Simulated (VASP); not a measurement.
# Band structure of Al₂O₃, by element

Corundum (Al₂O₃) (space group R3̄c, No. 167); a = 4.760 Å and c = 12.996 Å. A PBE calculation by VASP (4 × 4 × 4 k-points). The size of the dots shows how much of each state lies on each element, as shares of the weight projected on atoms.

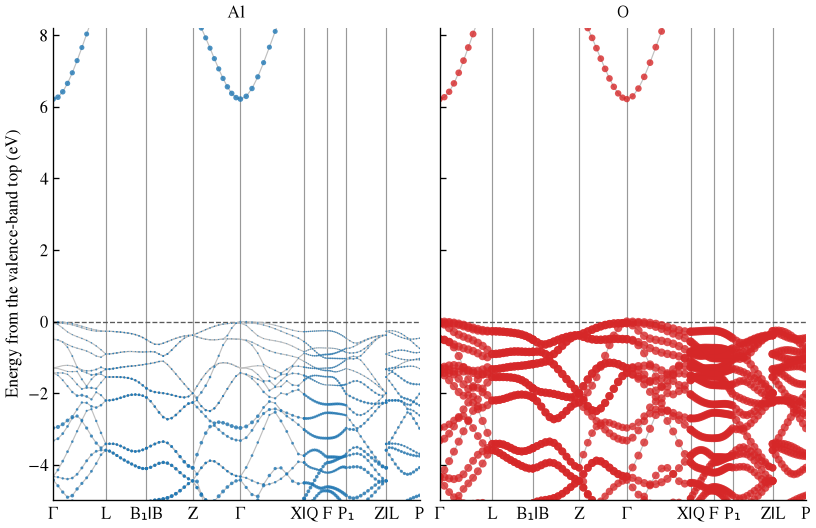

At the valence-band top, at Γ, 96 % of the weight lies on O and 4 % on Al. At the conduction-band bottom, at Γ, 57 % of the weight lies on O and 43 % on Al. Both band edges lie at Γ on this path. The smallest gap on the path, 6.21 eV, is a vertical one to within 0.01 eV. Gaps from PBE tend to fall short of measured ones, often by a third or more.

Run time: 66 s on 8 MPI ranks of AMD EPYC 7R43 (Zen 3), shared host (VASP, SCF and bands, PBE, Al2O3, 10 atoms, k-mesh 4×4×4, cutoff 520 eV).
